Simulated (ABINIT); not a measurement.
# The band structure of MgF₂

Sellaite (MgF₂), tetragonal, space group P4₂/mnm (No. 136); a = 4.625 Å and c = 3.052 Å. The bands below were computed with PBE in ABINIT (a plane-wave cutoff of 1034 eV). Dots are the computed points. Zero is the top of the valence band.

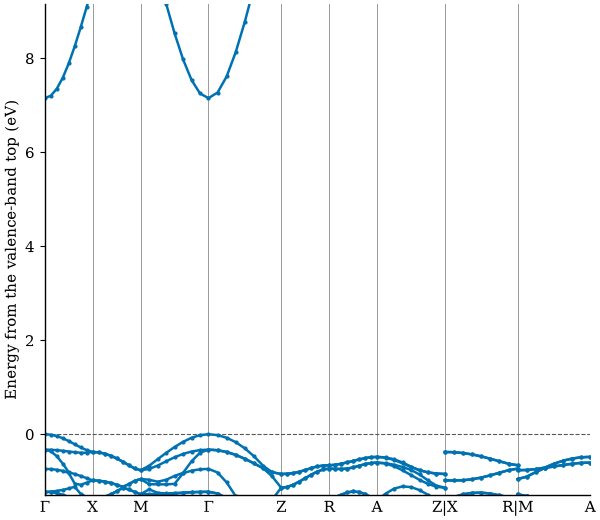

Both band edges lie at Γ on this path. The smallest gap on the path, 7.15 eV, is a vertical one to within 0.01 eV. PBE as a rule gives too small a gap, so the measured one is probably larger.

Wall times in the study that this comes from, which may hold more runs than are used here (ABINIT, PBE, MgF2, 6 atoms, cutoff 38 Ha), all on 4 MPI ranks of Arm Neoverse V1, shared host:

| run | k-mesh | wall time |
| --- | --- | --- |
| SCF | 4×4×6 | 41 s |
| bands | – | 56 s |

Each time is that of one step. Some steps read the files of earlier runs, which need not all be listed here.
